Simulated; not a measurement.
# Isostructural Sc3PbC, Y3PbC, La3PbC, Lu3PbC: table of trends in Python

The task is a table of trends, for isostructural Sc3PbC, Y3PbC, La3PbC, Lu3PbC.

Program: an electronic-structure code through its Python package. Level of theory: DFT PBEsol, plane waves, PAW. These are calculated values, not measurements.

### 1 The system

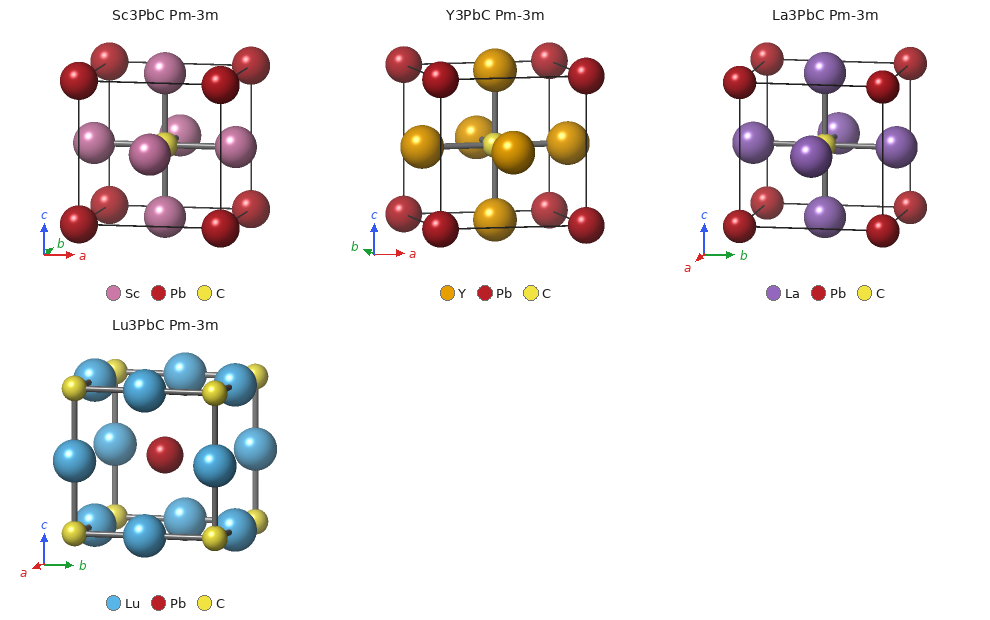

The starting structures, one conventional cell each, each at its own scale.

No structure file is read: the coordinates are typed or built in the script.

### 2 The script

sc3pbc_trend.py reads:

```python
'''Trends along isostructural compounds in space group Pm-3m, after relaxing atoms and volume at fixed cell shape.'''

import warnings

import dft as az
import numpy as np

params = {
    'functional': 'pbesol',
    'ecut': 500,
    'kspacing': 0.15,
    'filling': 'cold',
    'smearing_width': 0.05,
}


def solve(name, crystal):
    calc = (
        crystal.calculation()
        .functional(params['functional'])
        .basis(params['ecut'])
        .kpoints(spacing=params['kspacing'])
        .occupations(params['filling'], width=params['smearing_width'])
        .stress()
        .band_table()
    )
    calc = calc.relax(force_tolerance=0.02, max_steps=60, fix_cell=['shape'])
    return calc.run(threads=1, backend='cpu')


def volume_per_atom(outcome):
    return abs(np.linalg.det(outcome.lattice.cell_ang)) / len(outcome.lattice.sites)


def main() -> None:
    warnings.simplefilter('ignore', az.DeckWarning)

    phases = {}
    sc3pbc = (
        az.Lattice.cubic(4.55407219)
        .space_group(221)
        .atom('Sc', (0.0, 0.5, 0.5))
        .atom('Pb', (0.0, 0.0, 0.0))
        .atom('C', (0.5, 0.5, 0.5))
    )
    phases['Sc3PbC'] = sc3pbc
    y3pbc = (
        az.Lattice.from_parameters(4.909535, 4.909535, 4.909535, alpha=90.0, beta=90.0, gamma=90.0)
        .atom('Y', (0.5, 0.0, 0.5))
        .atom('Y', (0.0, 0.5, 0.5))
        .atom('Y', (0.5, 0.5, 0.0))
        .atom('Pb', (0.0, 0.0, 0.0))
        .atom('C', (0.5, 0.5, 0.5))
    )
    phases['Y3PbC'] = y3pbc
    la3pbc = (
        az.Lattice.cubic(5.239168)
        .space_group(221)
        .atom('La', (0.5, 0.0, 0.5))
        .atom('Pb', (0.0, 0.0, 0.0))
        .atom('C', (0.5, 0.5, 0.5))
    )
    phases['La3PbC'] = la3pbc
    lu3pbc = (
        az.Lattice.cubic(4.75169539)
        .space_group(221)
        .atom('Lu', (0.5, 0.0, 0.0))
        .atom('Pb', (0.5, 0.5, 0.5))
        .atom('C', (0.0, 0.0, 0.0))
    )
    phases['Lu3PbC'] = lu3pbc

    done = {}
    for name, crystal in phases.items():
        try:
            done[name] = solve(name, crystal)
        except az.NonConvergedError as error:
            print(name, 'did not converge:', str(error)[:120])

    rows = [(name, volume_per_atom(o)) for name, o in done.items()]
    print('| compound | V (A^3/atom) |')
    print('| --- | --- |')
    for row in rows:
        print(f'| {row[0]} | {row[1]:.3f} |')


if __name__ == '__main__':
    main()
```

### 3 The run

The run is started by

```
$ python sc3pbc_trend.py
```

Standard output:

```text
| compound | V (A^3/atom) |
| --- | --- |
| Sc3PbC | 18.297 |
| Y3PbC | 22.904 |
| La3PbC | 27.610 |
| Lu3PbC | 20.922 |
```

Wall time 4.9 min (1 thread of Arm Neoverse V1, shared host); peak memory 0.65 GiB.

### 4 What each run gave

The 4 runs, in the order started:

```
run            system  energy (eV/atom)  final volume (Å³/atom)  SCF cycles in all  CPU time (s)
  1  Sc3PbC (5 atoms)        -3667.9017                   18.30                 29            65
  2   Y3PbC (5 atoms)        -4678.0111                   22.90                 32            47
  3  La3PbC (5 atoms)        -6097.5206                   27.61                 34            81
  4  Lu3PbC (5 atoms)       -11167.8201                   20.92                 34            99
```

Energies are free energies F = E - TS of the smeared occupations. Totals carry meaning only in balanced differences at one level of theory.

### 5 How the relaxation of run 3 went

Step by step:

| step | E - E(step 1) (eV/cell) | largest force component (eV/Å) | pressure (GPa) | volume (Å³) |
| --- | --- | --- | --- | --- |
| 1 | 0.0000 | 0.0000 | -2.46 | 143.81 |
| 2 | 0.0171 | 0.0000 | 3.25 | 131.68 |
| 3 | -0.0454 | 0.0000 | -0.12 | 138.32 |
| 4 | -0.0455 | 0.0000 | 0.01 | 138.05 |
| 5 | -0.0454 | 0.0000 | 0.00 | 138.05 |

Step 1 is the start. Step 5 repeats the geometry before it on a plane-wave basis chosen anew for that cell, so its energy need not be comparable with the rows above. Step 2 was tried and not accepted.

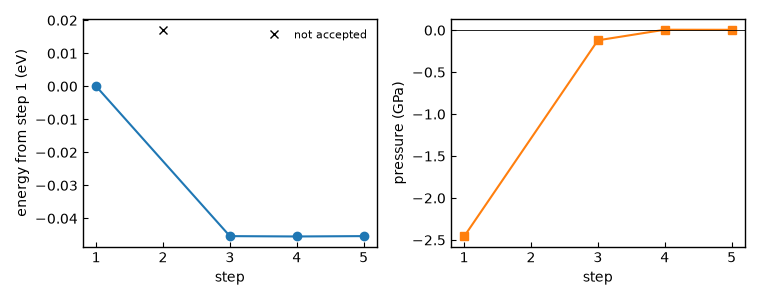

Energy and pressure along the relaxation.

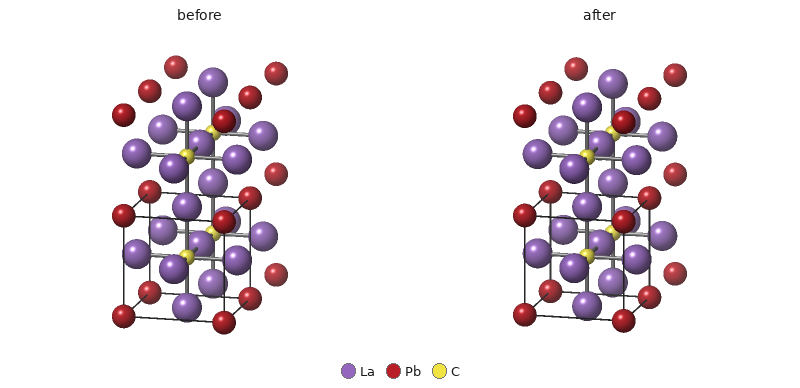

The structure before (left) and after (right) the relaxation, drawn at the same scale. The change is too small to see at this scale.

|  | before | after | change |
| --- | --- | --- | --- |
| a (Å) | 5.239 | 5.168 | -1.4 % |
| b (Å) | 5.239 | 5.168 | -1.4 % |
| c (Å) | 5.239 | 5.168 | -1.4 % |
| volume (Å³/atom) | 28.76 | 27.61 | -4.0 % |
| shortest distance (Å) | 2.620 | 2.584 | -1.4 % |
| space group (0.01 Å) | Pm-3m | Pm-3m | same |

The run keeps the 48 symmetry operations of the start, so it could not have lowered the symmetry.

### 6 Path of the relaxation of run 4

Step by step:

| step | E - E(step 1) (eV/cell) | largest force component (eV/Å) | pressure (GPa) | volume (Å³) |
| --- | --- | --- | --- | --- |
| 1 | 0.0000 | 0.0000 | -2.24 | 107.29 |
| 2 | -0.0029 | 0.0000 | 2.27 | 102.22 |
| 3 | -0.0192 | 0.0000 | -0.09 | 104.71 |
| 4 | -0.0193 | 0.0000 | 0.00 | 104.61 |
| 5 | -0.0191 | 0.0000 | 0.00 | 104.61 |

Step 1 is the start. Step 5 repeats the geometry before it on a plane-wave basis chosen anew for that cell, so its energy need not be comparable with the rows above.

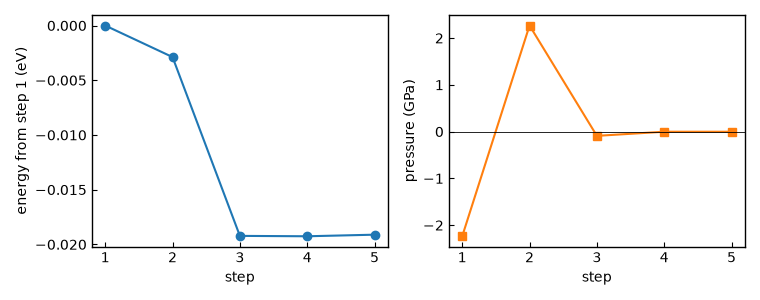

Energy and pressure along the relaxation.

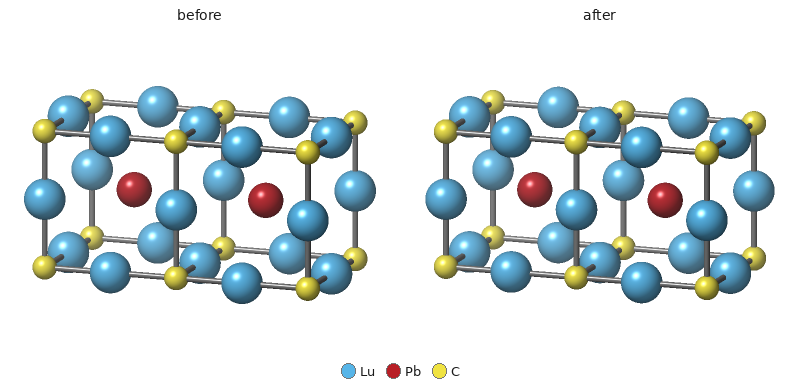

Before and after, at one scale. The change is too small to see at this scale.

|  | before | after | change |
| --- | --- | --- | --- |
| a (Å) | 4.752 | 4.712 | -0.8 % |
| b (Å) | 4.752 | 4.712 | -0.8 % |
| c (Å) | 4.752 | 4.712 | -0.8 % |
| volume (Å³/atom) | 21.46 | 20.92 | -2.5 % |
| shortest distance (Å) | 2.376 | 2.356 | -0.8 % |
| space group (0.01 Å) | Pm-3m | Pm-3m | same |

The run keeps the 48 symmetry operations of the start, so it could not have lowered the symmetry.

### 7 What came out

| quantity | value |
| --- | --- |
| runs compared | 4 |
| Sc3PbC (run 1): relaxed volume, space group | 18.30 Å³/atom, Pm-3m |
| Y3PbC (run 2): relaxed volume, space group | 22.90 Å³/atom, Pm-3m |
| La3PbC (run 3): relaxed volume, space group | 27.61 Å³/atom, Pm-3m |
| Lu3PbC (run 4): relaxed volume, space group | 20.92 Å³/atom, Pm-3m |

In words: By relaxed volume an atom the order is Sc3PbC (run 1) < Lu3PbC (run 4) < Y3PbC (run 2) < La3PbC (run 3). In run 3, the volume shrank by 4.0 % over 2 moves, and the space group stayed Pm-3m. In run 4, over 3 moves the cell shrank by 2.5 % in volume, and the space group stayed Pm-3m. Notes:
- Atoms and volume are relaxed with the cell's shape held, which in cells of lower than cubic symmetry can hide stresses and shift volumes.
- Spin-orbit coupling, which matters for elements this heavy, is left out.
- Some members of the series are computed structures and not known phases.
